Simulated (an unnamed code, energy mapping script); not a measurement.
# CrSBr: energy mapping under PBE+U (3.5 eV), part 2 of 3

Aim: the exchange couplings of CrSBr from the energies of a few collinear orders, and the ordering temperature that they give.

PBE with U = 3.5 eV on Cr d, ortho-atomic projectors; plane waves, U on orthogonalised atomic orbitals unless named otherwise, collinear spin, no spin–orbit coupling.

So far. Step 4 (Order 1: parallel, cell A of 12 atoms): The run ends ferromagnetic.

## Step 5: Compensated +−+− start in cell A (12 atoms)

This order reverses 2 of the 2 neighbours at 3.54 Å, 2 of the 4 neighbours at 3.60 Å and 0 of the 2 neighbours at 4.75 Å, counted for an average magnetic atom.

Contents of input.yaml:

```yaml
crystal:
  lattice:
    - [0.0, 4.75547185, 0.0]
    - [7.08091228, 0.0, 0.0]
    - [-3.54045614, 0.0, -8.39404235]
  atoms:
    - { symbol: Cr, position: [0.0, 0.8106283, 0.1212566], spin: 3.0 }
    - { symbol: Cr, position: [0.0, 0.3106283, 0.1212566], spin: -3.0 }
    - { symbol: Cr, position: [0.5, 0.9393717, 0.8787434], spin: 3.0 }
    - { symbol: Cr, position: [0.5, 0.4393717, 0.8787434], spin: -3.0 }
    - { symbol: S, position: [0.5, 0.785249285, 0.07049857] }
    - { symbol: S, position: [0.5, 0.285249285, 0.07049857] }
    - { symbol: S, position: [0.0, 0.964750715, 0.92950143] }
    - { symbol: S, position: [0.0, 0.464750715, 0.92950143] }
    - { symbol: Br, position: [0.0, 0.66702107, 0.33404214] }
    - { symbol: Br, position: [0.0, 0.16702107, 0.33404214] }
    - { symbol: Br, position: [0.5, 0.08297893, 0.66595786] }
    - { symbol: Br, position: [0.5, 0.58297893, 0.66595786] }
magnetization:
  spin_polarized: true
kpoints:
  mp_grid: { grid: [6, 4, 4] }
hamiltonian:
  xc: pbe
  hubbard:
    sites:
      - { species: Cr, l: d, u_eff: 3.5 }
      - { site: 0, l: d, u_eff: 3.5, starting_ns: [{ spin: up, occupation_matrix: cr1_major }, { spin: down, occupation_matrix: cr1_minor }] }
      - { site: 1, l: d, u_eff: 3.5, starting_ns: [{ spin: up, occupation_matrix: cr1_minor }, { spin: down, occupation_matrix: cr1_major }] }
      - { site: 2, l: d, u_eff: 3.5, starting_ns: [{ spin: up, occupation_matrix: cr2_major }, { spin: down, occupation_matrix: cr2_minor }] }
      - { site: 3, l: d, u_eff: 3.5, starting_ns: [{ spin: up, occupation_matrix: cr2_minor }, { spin: down, occupation_matrix: cr2_major }] }
    projectors: ortho-atomic
    occupation_matrices:
      cr1_major:
        matrix:
          - [0.863, 0.0, 0.0, -0.213, 0.0]
          - [0.0, 0.536, 0.0, 0.0, 0.0]
          - [0.0, 0.0, 0.981, 0.0, 0.0]
          - [-0.213, 0.0, 0.0, 0.623, 0.0]
          - [0.0, 0.0, 0.0, 0.0, 0.988]
      cr1_minor:
        matrix:
          - [0.103, 0.0, 0.0, 0.078, 0.0]
          - [0.0, 0.256, 0.0, 0.0, 0.0]
          - [0.0, 0.0, 0.061, 0.0, 0.0]
          - [0.078, 0.0, 0.0, 0.203, 0.0]
          - [0.0, 0.0, 0.0, 0.0, 0.061]
      cr2_major:
        matrix:
          - [0.863, 0.0, 0.0, -0.213, 0.0]
          - [0.0, 0.536, 0.0, 0.0, 0.0]
          - [0.0, 0.0, 0.981, 0.0, 0.0]
          - [-0.213, 0.0, 0.0, 0.623, 0.0]
          - [0.0, 0.0, 0.0, 0.0, 0.988]
      cr2_minor:
        matrix:
          - [0.103, 0.0, 0.0, 0.078, 0.0]
          - [0.0, 0.256, 0.0, 0.0, 0.0]
          - [0.0, 0.0, 0.061, 0.0, 0.0]
          - [0.078, 0.0, 0.0, 0.203, 0.0]
          - [0.0, 0.0, 0.0, 0.0, 0.061]
scf:
  occupations: { method: fermi_dirac, width: 0.05 }
output:
  eigenvalues: true
  write_density: true
  write_potential: true
  elf: true
  volumetric_format: npy
```

Started as:

```console
$ dft run input.yaml --threads 4 --pin off --max-ram 14336MiB --backend cpu --events-out ev --progress --plain --runs-dir out
```

Numbers of over 12 decimals in the logs are rounded to 6 here.

The log of the run:

```text
[...]
Crystal: 12 atoms, lattice volume = 282.653 Å³
Basis set: ecut = 420 eV, 5497 PW (Γ)
Bands: 72, of which v1, the nominal top of the filled ones, is band 54 counted from 1 (53 counted from 0)
Symmetry: 4 space group operations
[...]
k-points: 40 of 96
[...]
Starting moments: Σ|m| = 12 μB on 4 of 12 sites
Starting magnetic order: antiferromagnet; a translation exchanges its spin sublattices: spin-degenerate at every k-point
[...]
SCF iter   1: F=—  HF=-28263.234970 eV  |F-HF|=—  |Δ(HF+E_count)|=         —  Δρ=4.75e-2 (↑4.75e-2 ↓4.75e-2)  dr2=1.19e2  dr2_m=1.06e0  M=0.000 μB ∫|m|=15.241 μB  β_m=1.00  ethr=3.10e-3  ⟨swp⟩=8.8  Hψ=13852  notcnv=0  defer=51
[...]
SCF iter  20: F=-28252.783570 eV  HF=-28252.783570 eV  |F-HF|=1.09e-8  |Δ(HF+E_count)|=   2.14e-7  Δρ=2.15e-6 (↑2.15e-6 ↓2.15e-6)  dr2=4.04e-8  dr2_m=6.22e-9  M=0.000 μB ∫|m|=14.292 μB  ethr=9.26e-11  ⟨swp⟩=2.0  Hψ=8965  notcnv=0
SCF 1 converged in 20 iterations: F = -28252.783570 eV  dr2 = 4.04e-8
[...]
SCF converged after 20 iterations
Magnetization: 0.0000 μB (54.0000 up, 54.0000 down)
Absolute magnetization: 14.2787 μB (∫|ρ↑−ρ↓|, with the PAW one-centre terms)
[...]
Per-site moments (μB) at R_I (Å): [(2.875649, 0.986946), (-2.875649, 0.986946), (2.875649, 0.986946), (-2.875649, 0.986946), (-0.082500, 0.986946), (0.082500, 0.986946), (-0.082500, 0.986946), (0.082500, 0.986946), (0.00385025, 1.037335), (-0.00385025, 1.037335), (0.00385025, 1.037335), (-0.00385025, 1.037335)]
Free energy (F): -28252.783570 eV
[...]
Internal energy: -28252.783523 eV  (E = F + TS)
E sigma→0 (E₀):  -28252.783546 eV
Entropy (-TS):   -0.000047 eV (-0.004 meV/atom)
Fermi energy:    5.368652 eV
[...]
--- Specified on-site occupations, and those of the state reported ---
  electrons in the specified blocks: 18.7000 specified, 18.6734 found
[...]
--- Band table (eV; the first three rows and the last of 80) ---
  k-point 0 ↑: bands = [... 50 lower, 4.1767, 4.4283, 4.9459, 5.0051, 5.7910, 5.8569, 7.2348, 7.3151, ... 14 higher]
  k-point 1 ↑: bands = [... 50 lower, 4.2172, 4.3044, 4.9076, 4.9433, 5.7850, 5.8329, 7.2573, 7.3123, ... 14 higher]
  k-point 2 ↑: bands = [... 50 lower, 4.1400, 4.4442, 4.8563, 4.8677, 5.7794, 5.8126, 7.2941, 7.2949, ... 14 higher]
  k-point 39 ↓: bands = [... 50 lower, 4.1807, 4.1807, 4.2974, 4.2974, 6.7672, 6.7672, 8.0122, 8.0122, ... 14 higher]
Occupation matrices written to <dir>
```

Wall time 40 s (4 threads of Arm Neoverse V1, shared host); peak memory 1.8 GiB; 2.6 min of CPU time.

Spin moment in the sphere by atom:

| atom | spin moment in the sphere (μB) |
| --- | --- |
| Cr1 | 2.88 |
| Cr2 | -2.88 |
| Cr3 | 2.88 |
| Cr4 | -2.88 |
| S5 | -0.08 |
| S6 | 0.08 |
| S7 | -0.08 |
| S8 | 0.08 |
| Br9 | 0.00 |
| Br10 | 0.00 |
| Br11 | 0.00 |
| Br12 | 0.00 |

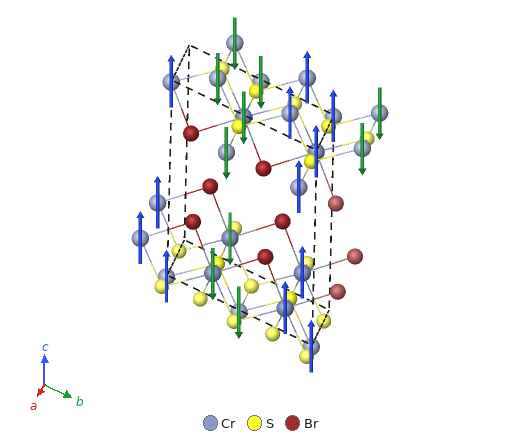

Spin moment in the sphere as arrows, the longest 2.88 μB. Up and down stand for the sign. Arrows give size and sign along the axis of quantisation, drawn up and down the page. The two directions have two colours. Some periodic images of atoms are drawn too.

The run ends antiferromagnetic, 58.90 meV a magnetic atom above the parallel order of its cell.

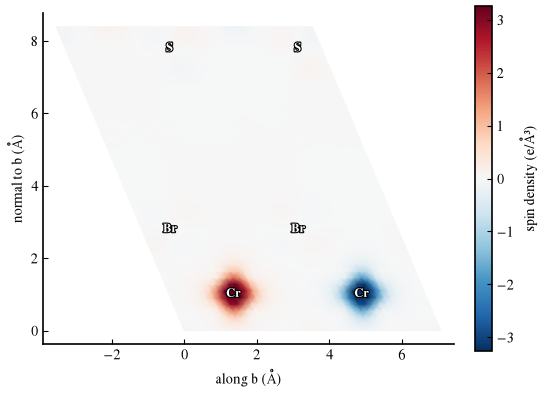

Spin density in the bc plane at fractional x = 0.000, with atoms of Cr and S and Br within 0.2 Å of it. The map starts off the cell's origin, so that atoms lie inside it.

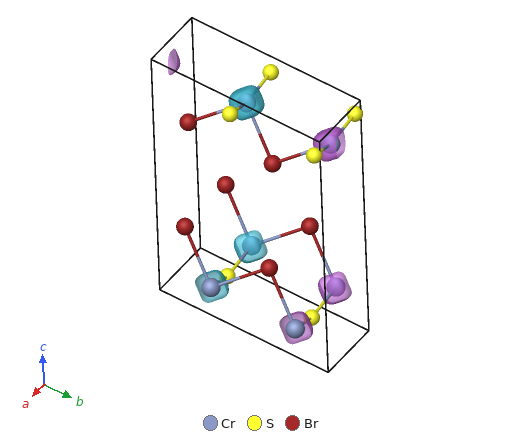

Surfaces of spin density = ±0.8 e/Å³, which hold about 50 % of the integral of its size. The two colours are the two signs.

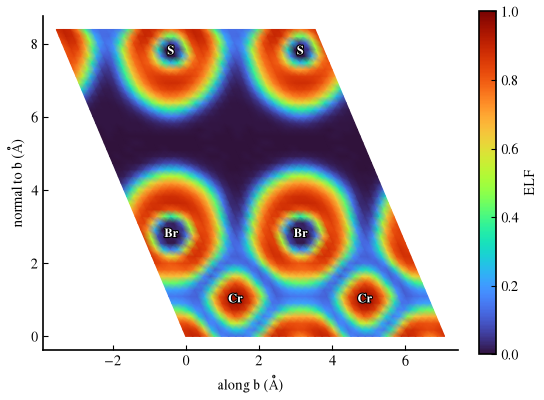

ELF in the bc plane at fractional x = 0.000, with atoms of Cr and S and Br within 0.2 Å of it. It is the smooth field of the valence electrons, not physical close to the nuclei. The map starts off the cell's origin, so that atoms lie inside it.

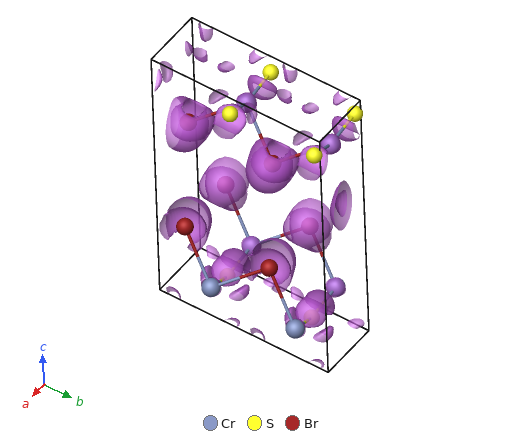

Surface of ELF = 0.85.

## Step 6: Uncompensated +++− start in cell A (12 atoms)

This order reverses 1 of the 2 neighbours at 3.54 Å, 2 of the 4 neighbours at 3.60 Å and 0 of the 2 neighbours at 4.75 Å, counted for an average magnetic atom.

Changes to input.yaml since step 5:

```diff
@@ -7,3 +7,3 @@
     - { symbol: Cr, position: [0.0, 0.8106283, 0.1212566], spin: 3.0 }
-    - { symbol: Cr, position: [0.0, 0.3106283, 0.1212566], spin: -3.0 }
+    - { symbol: Cr, position: [0.0, 0.3106283, 0.1212566], spin: 3.0 }
     - { symbol: Cr, position: [0.5, 0.9393717, 0.8787434], spin: 3.0 }
@@ -28,3 +28,3 @@
       - { site: 0, l: d, u_eff: 3.5, starting_ns: [{ spin: up, occupation_matrix: cr1_major }, { spin: down, occupation_matrix: cr1_minor }] }
-      - { site: 1, l: d, u_eff: 3.5, starting_ns: [{ spin: up, occupation_matrix: cr1_minor }, { spin: down, occupation_matrix: cr1_major }] }
+      - { site: 1, l: d, u_eff: 3.5, starting_ns: [{ spin: up, occupation_matrix: cr1_major }, { spin: down, occupation_matrix: cr1_minor }] }
       - { site: 2, l: d, u_eff: 3.5, starting_ns: [{ spin: up, occupation_matrix: cr2_major }, { spin: down, occupation_matrix: cr2_minor }] }
@@ -65,5 +65 @@
   eigenvalues: true
-  write_density: true
-  write_potential: true
-  elf: true
-  volumetric_format: npy
```

The log of the run:

```text
[...]
Crystal: 12 atoms, lattice volume = 282.653 Å³
Basis set: ecut = 420 eV, 5497 PW (Γ)
Bands: 72, of which v1, the nominal top of the filled ones, is band 54 counted from 1 (53 counted from 0)
Symmetry: 4 space group operations
[...]
k-points: 28 of 96 (time reversal used)
[...]
Starting moments: Σ|m| = 12 μB on 4 of 12 sites
[...]
k-point 0 ↑: bands = [... 50 lower, 3.7666, 4.1187, 4.3602, 4.4498, 4.4870, 4.9491, 5.0975, 5.8032, ... 14 higher]
  k-point 1 ↑: bands = [... 50 lower, 3.7064, 4.1143, 4.2524, 4.4261, 4.5429, 4.9054, 5.0397, 5.7746, ... 14 higher]
  k-point 2 ↑: bands = [... 50 lower, 3.6657, 3.9987, 4.1098, 4.4338, 4.6763, 4.8603, 4.9476, 5.7525, ... 14 higher]
  k-point 27 ↓: bands = [... 50 lower, 4.2468, 6.7083, 7.9902, 8.5002, 8.5090, 8.6234, 8.7539, 8.7588, ... 14 higher]
Occupation matrices written to <dir>
[key lines of the parts left out:]
SCF converged after 20 iterations
Magnetization: 6.0000 μB (57.0000 up, 51.0000 down)
Free energy (F): -28252.840451 eV
Fermi energy:    5.390756 eV
```

The job ended after 58 s (4 threads; peak memory 1.3 GiB; 3.8 min of CPU time).

The run ends ferrimagnetic, 44.69 meV a magnetic atom above the parallel order of its cell.

## Step 7: Order 4: parallel, cell B of 6 atoms

A new cell needs its own zero of energy.

Contents of input.yaml:

```yaml
crystal:
  lattice:
    - [3.54045614, 0.0, 0.0]
    - [0.0, 4.75547185, 0.0]
    - [0.0, 0.0, 8.39404235]
  atoms:
    - { symbol: Cr, position: [0.5, 0.0, 0.8787434], spin: 3.0 }
    - { symbol: Cr, position: [0.0, 0.5, 0.1212566], spin: 3.0 }
    - { symbol: S, position: [0.5, 0.5, 0.92950143] }
    - { symbol: S, position: [0.0, 0.0, 0.07049857] }
    - { symbol: Br, position: [0.0, 0.0, 0.66595786] }
    - { symbol: Br, position: [0.5, 0.5, 0.33404214] }
magnetization:
  spin_polarized: true
kpoints:
  mp_grid: { grid: [7, 6, 3] }
hamiltonian:
  xc: pbe
  hubbard:
    sites:
      - { species: Cr, l: d, u_eff: 3.5 }
      - { site: 0, l: d, u_eff: 3.5, starting_ns: [{ spin: up, occupation_matrix: cr1_major }, { spin: down, occupation_matrix: cr1_minor }] }
      - { site: 1, l: d, u_eff: 3.5, starting_ns: [{ spin: up, occupation_matrix: cr2_major }, { spin: down, occupation_matrix: cr2_minor }] }
    projectors: ortho-atomic
    occupation_matrices:
      cr1_major:
        matrix:
          - [0.863, 0.0, 0.0, -0.213, 0.0]
          - [0.0, 0.536, 0.0, 0.0, 0.0]
          - [0.0, 0.0, 0.981, 0.0, 0.0]
          - [-0.213, 0.0, 0.0, 0.623, 0.0]
          - [0.0, 0.0, 0.0, 0.0, 0.988]
      cr1_minor:
        matrix:
          - [0.103, 0.0, 0.0, 0.078, 0.0]
          - [0.0, 0.256, 0.0, 0.0, 0.0]
          - [0.0, 0.0, 0.061, 0.0, 0.0]
          - [0.078, 0.0, 0.0, 0.203, 0.0]
          - [0.0, 0.0, 0.0, 0.0, 0.061]
      cr2_major:
        matrix:
          - [0.863, 0.0, 0.0, -0.213, 0.0]
          - [0.0, 0.536, 0.0, 0.0, 0.0]
          - [0.0, 0.0, 0.981, 0.0, 0.0]
          - [-0.213, 0.0, 0.0, 0.623, 0.0]
          - [0.0, 0.0, 0.0, 0.0, 0.988]
      cr2_minor:
        matrix:
          - [0.103, 0.0, 0.0, 0.078, 0.0]
          - [0.0, 0.256, 0.0, 0.0, 0.0]
          - [0.0, 0.0, 0.061, 0.0, 0.0]
          - [0.078, 0.0, 0.0, 0.203, 0.0]
          - [0.0, 0.0, 0.0, 0.0, 0.061]
scf:
  occupations: { method: fermi_dirac, width: 0.05 }
output:
  eigenvalues: true
```

The log of the run:

```text
[...]
Crystal: 6 atoms, lattice volume = 141.327 Å³
Basis set: ecut = 420 eV, 2721 PW (Γ)
Bands: 36, of which v1, the nominal top of the filled ones, is band 27 counted from 1 (26 counted from 0)
Symmetry: 8 space group operations
[...]
k-points: 32 of 126
[...]
Starting moments: Σ|m| = 6 μB on 2 of 6 sites
[...]
k-point 0 ↑: bands = [... 23 lower, 2.9497, 3.4826, 3.7810, 4.4418, 4.6360, 4.9438, 5.1444, 5.8651, ... 5 higher]
  k-point 1 ↑: bands = [... 23 lower, 3.2094, 3.5490, 3.6393, 4.1547, 4.8230, 4.8676, 5.0601, 5.7440, ... 5 higher]
  k-point 2 ↑: bands = [... 23 lower, 2.9716, 3.5462, 3.6402, 4.2749, 4.4346, 4.6496, 4.9035, 6.2529, ... 5 higher]
  k-point 31 ↓: bands = [... 23 lower, 3.8673, 8.5271, 8.5271, 8.9742, 8.9742, 9.1753, 9.1753, 9.5599, ... 5 higher]
Occupation matrices written to <dir>
[key lines of the parts left out:]
SCF converged after 18 iterations
Magnetization: 6.0000 μB (30.0000 up, 24.0000 down)
Free energy (F): -14126.509395 eV
Fermi energy:    5.401640 eV
```

Wall time 11 s (4 threads); peak memory 0.65 GiB.

The run ends ferromagnetic. For each magnetic atom its energy differs from the parallel run of the first cell by 0.12 meV, an error that one common reference would have brought in.

## Step 8: Compensated +− start in cell B (6 atoms)

This order reverses 0 of the 2 neighbours at 3.54 Å, 4 of the 4 neighbours at 3.60 Å and 0 of the 2 neighbours at 4.75 Å, counted for an average magnetic atom.

Changes to input.yaml since step 7:

```diff
@@ -7,3 +7,3 @@
     - { symbol: Cr, position: [0.5, 0.0, 0.8787434], spin: 3.0 }
-    - { symbol: Cr, position: [0.0, 0.5, 0.1212566], spin: 3.0 }
+    - { symbol: Cr, position: [0.0, 0.5, 0.1212566], spin: -3.0 }
     - { symbol: S, position: [0.5, 0.5, 0.92950143] }
@@ -22,3 +22,3 @@
       - { site: 0, l: d, u_eff: 3.5, starting_ns: [{ spin: up, occupation_matrix: cr1_major }, { spin: down, occupation_matrix: cr1_minor }] }
-      - { site: 1, l: d, u_eff: 3.5, starting_ns: [{ spin: up, occupation_matrix: cr2_major }, { spin: down, occupation_matrix: cr2_minor }] }
+      - { site: 1, l: d, u_eff: 3.5, starting_ns: [{ spin: up, occupation_matrix: cr2_minor }, { spin: down, occupation_matrix: cr2_major }] }
     projectors: ortho-atomic
```

The log of the run:

```text
[...]
Crystal: 6 atoms, lattice volume = 141.327 Å³
Basis set: ecut = 420 eV, 2721 PW (Γ)
Bands: 36, of which v1, the nominal top of the filled ones, is band 27 counted from 1 (26 counted from 0)
Symmetry: 4 space group operations
[...]
k-points: 32 of 126 (time reversal used)
[...]
Starting moments: Σ|m| = 6 μB on 2 of 6 sites
[...]
k-point 0 ↑: bands = [... 23 lower, 4.1870, 4.4746, 4.9601, 5.0559, 5.8128, 7.3879, 8.1111, 8.2758, ... 5 higher]
  k-point 1 ↑: bands = [... 23 lower, 4.1188, 4.3504, 4.9057, 4.9634, 5.7970, 7.4035, 8.0961, 8.3525, ... 5 higher]
  k-point 2 ↑: bands = [... 23 lower, 4.0041, 4.3585, 4.5188, 4.8717, 6.5706, 7.3046, 8.1349, 8.5042, ... 5 higher]
  k-point 31 ↓: bands = [... 23 lower, 3.5093, 3.7559, 3.8069, 4.1216, 6.9425, 7.8325, 8.9398, 9.0490, ... 5 higher]
Occupation matrices written to <dir>
[key lines of the parts left out:]
SCF converged after 21 iterations
Magnetization: 0.0000 μB (27.0000 up, 27.0000 down)
Free energy (F): -14126.387127 eV
Fermi energy:    5.385531 eV
```

Wall time 20 s (4 threads); peak memory 0.6 GiB; 77 s of CPU time.

The run ends antiferromagnetic, 61.12 meV a magnetic atom above the parallel order of its cell.

## Step 9: Parallel start in cell C (12 atoms)

The parallel order again, as the reference for this cell.

Contents of input.yaml:

```yaml
crystal:
  lattice:
    - [-3.54045614, 0.0, 0.0]
    - [0.0, -9.5109437, 0.0]
    - [0.0, 4.75547185, 8.39404235]
  atoms:
    - { symbol: Cr, position: [0.5, 0.9393717, 0.8787434], spin: 3.0 }
    - { symbol: Cr, position: [0.5, 0.4393717, 0.8787434], spin: 3.0 }
    - { symbol: Cr, position: [0.0, 0.3106283, 0.1212566], spin: 3.0 }
    - { symbol: Cr, position: [0.0, 0.8106283, 0.1212566], spin: 3.0 }
    - { symbol: S, position: [0.5, 0.714750715, 0.92950143] }
    - { symbol: S, position: [0.5, 0.214750715, 0.92950143] }
    - { symbol: S, position: [0.0, 0.535249285, 0.07049857] }
    - { symbol: S, position: [0.0, 0.035249285, 0.07049857] }
    - { symbol: Br, position: [0.0, 0.83297893, 0.66595786] }
    - { symbol: Br, position: [0.0, 0.33297893, 0.66595786] }
    - { symbol: Br, position: [0.5, 0.41702107, 0.33404214] }
    - { symbol: Br, position: [0.5, 0.91702107, 0.33404214] }
magnetization:
  spin_polarized: true
kpoints:
  mp_grid: { grid: [7, 3, 3] }
hamiltonian:
  xc: pbe
  hubbard:
    sites:
      - { species: Cr, l: d, u_eff: 3.5 }
      - { site: 0, l: d, u_eff: 3.5, starting_ns: [{ spin: up, occupation_matrix: cr1_major }, { spin: down, occupation_matrix: cr1_minor }] }
      - { site: 1, l: d, u_eff: 3.5, starting_ns: [{ spin: up, occupation_matrix: cr1_major }, { spin: down, occupation_matrix: cr1_minor }] }
      - { site: 2, l: d, u_eff: 3.5, starting_ns: [{ spin: up, occupation_matrix: cr2_major }, { spin: down, occupation_matrix: cr2_minor }] }
      - { site: 3, l: d, u_eff: 3.5, starting_ns: [{ spin: up, occupation_matrix: cr2_major }, { spin: down, occupation_matrix: cr2_minor }] }
    projectors: ortho-atomic
    occupation_matrices:
      cr1_major:
        matrix:
          - [0.863, 0.0, 0.0, -0.213, 0.0]
          - [0.0, 0.536, 0.0, 0.0, 0.0]
          - [0.0, 0.0, 0.981, 0.0, 0.0]
          - [-0.213, 0.0, 0.0, 0.623, 0.0]
          - [0.0, 0.0, 0.0, 0.0, 0.988]
      cr1_minor:
        matrix:
          - [0.103, 0.0, 0.0, 0.078, 0.0]
          - [0.0, 0.256, 0.0, 0.0, 0.0]
          - [0.0, 0.0, 0.061, 0.0, 0.0]
          - [0.078, 0.0, 0.0, 0.203, 0.0]
          - [0.0, 0.0, 0.0, 0.0, 0.061]
      cr2_major:
        matrix:
          - [0.863, 0.0, 0.0, -0.213, 0.0]
          - [0.0, 0.536, 0.0, 0.0, 0.0]
          - [0.0, 0.0, 0.981, 0.0, 0.0]
          - [-0.213, 0.0, 0.0, 0.623, 0.0]
          - [0.0, 0.0, 0.0, 0.0, 0.988]
      cr2_minor:
        matrix:
          - [0.103, 0.0, 0.0, 0.078, 0.0]
          - [0.0, 0.256, 0.0, 0.0, 0.0]
          - [0.0, 0.0, 0.061, 0.0, 0.0]
          - [0.078, 0.0, 0.0, 0.203, 0.0]
          - [0.0, 0.0, 0.0, 0.0, 0.061]
scf:
  occupations: { method: fermi_dirac, width: 0.05 }
output:
  eigenvalues: true
```

The log of the run:

```text
[...]
Crystal: 12 atoms, lattice volume = 282.653 Å³
Basis set: ecut = 420 eV, 5477 PW (Γ)
Bands: 72, of which v1, the nominal top of the filled ones, is band 54 counted from 1 (53 counted from 0)
Symmetry: 16 space group operations
[...]
k-points: 16 of 63
[...]
Starting moments: Σ|m| = 12 μB on 4 of 12 sites
[...]
k-point 0 ↑: bands = [... 50 lower, 3.7976, 3.7976, 4.4401, 4.4401, 4.4418, 4.5771, 4.5771, 4.6360, ... 14 higher]
  k-point 1 ↑: bands = [... 50 lower, 3.8873, 3.8873, 4.1547, 4.3975, 4.3975, 4.4400, 4.4400, 4.8229, ... 14 higher]
  k-point 2 ↑: bands = [... 50 lower, 3.7286, 3.9104, 4.0514, 4.1832, 4.2547, 4.2975, 4.7146, 4.7487, ... 14 higher]
  k-point 15 ↓: bands = [... 50 lower, 8.2468, 8.2504, 8.7680, 8.7843, 8.9441, 8.9752, 9.0016, 9.0164, ... 14 higher]
Occupation matrices written to <dir>
[key lines of the parts left out:]
SCF converged after 18 iterations
Magnetization: 12.0000 μB (60.0000 up, 48.0000 down)
Free energy (F): -28253.018810 eV
Fermi energy:    5.401714 eV
```

Run time: 27 s. Hardware: 4 threads; peak memory 1.1 GiB.

The run ends ferromagnetic. For each magnetic atom its energy differs from the parallel run of the first cell by 0.11 meV, an error that one common reference would have brought in.

[end of part 2 of 3]

[Logs and program files are shortened in this print: banners, set-up blocks, solver, clock and traceback lines can be left out without a mark of their own.]

[Logs are printed without paths, hosts, clocks, repeated set-up lines and the standing remarks that a program may print on its own settings, such as how far it seeks lower states.]

[Hosts, paths, dates, database ids (printed as entryN), source tags and the programs' standing remarks are cut or masked in the printed files.]

[Where a cell is said to come from a database of computed structures, the database is the Materials Project.]
